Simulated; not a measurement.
# How the lattice of LuAs takes up heat

LuAs in the cubic space group Fm3̄m, a = 5.609 Å. The phonons behind the curve were computed with PBEsol by density-functional perturbation theory on 4 × 4 × 4 wavevectors (a plane-wave cutoff of 420 eV and 12 × 12 × 12 k-points), at the computed lattice constants.

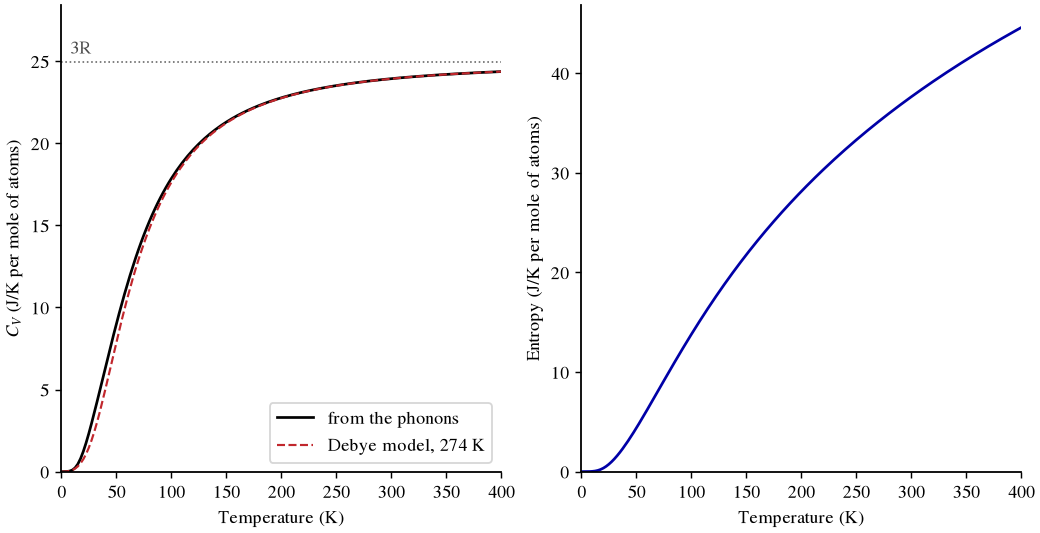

At 300 K the heat capacity is 23.9 J/K per mole of atoms, 96 % of the classical 3R = 24.9. Half of 3R is reached at 65 K and 90 % at 186 K. The highest phonon frequency is 209 cm⁻¹, which corresponds to 301 K: far below that temperature the stiffest modes are hardly excited. The dashed line is a Debye model with 274 K, taken from the second moment of the spectrum. It departs most near 38 K, where it is 1.3 J/K lower than the sum over the computed modes. The vibrational entropy at 300 K is 37.6 J/K per mole of atoms. All of this is harmonic, at constant volume.

Cost of the run (DFPT phonons, PBEsol, LuAs, 2 atoms, k-mesh 12×12×12, cutoff 420 eV, q-mesh 4×4×4): 10 min of wall time on 4 threads of Arm Neoverse V1, shared host.
